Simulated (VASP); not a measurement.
# LiCl: density of states

LiCl (space group Fm3̄m, No. 225), a = 5.058 Å. An r²SCAN+rVV10 calculation by VASP (11 × 11 × 11 k-points). The cell was relaxed with r²SCAN+rVV10. Zero is the top of the valence band.

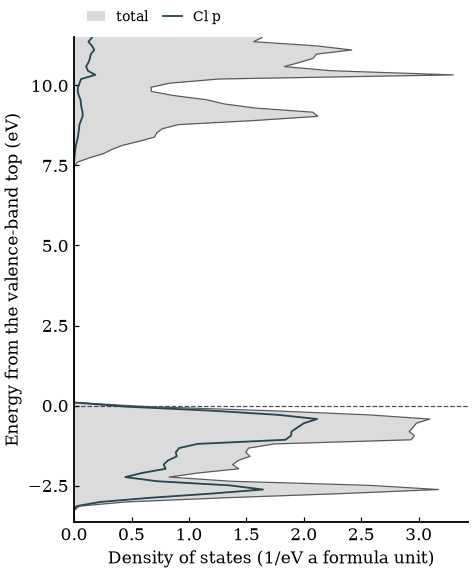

A gap of 7.51 eV parts the filled from the empty states on this mesh. From about −3.1 eV up to zero the filled states follow one another without a break and hold 6 electrons a formula unit; taken together they are mostly Cl p (about 60 %). The run's other 4 electrons a formula unit lie deeper. Gaps from r²SCAN tend to fall short of measured ones. The curves by orbital and the shares of the total count only what lies inside spheres round the atoms; the rest lies between them.

The run (VASP, SCF and DOS, r2SCAN+rVV10, LiCl, 2 atoms, k-mesh 11×11×11, cutoff 650 eV) took 3.2 min on 2 MPI ranks of AMD EPYC 7R43 (Zen 3), shared host.
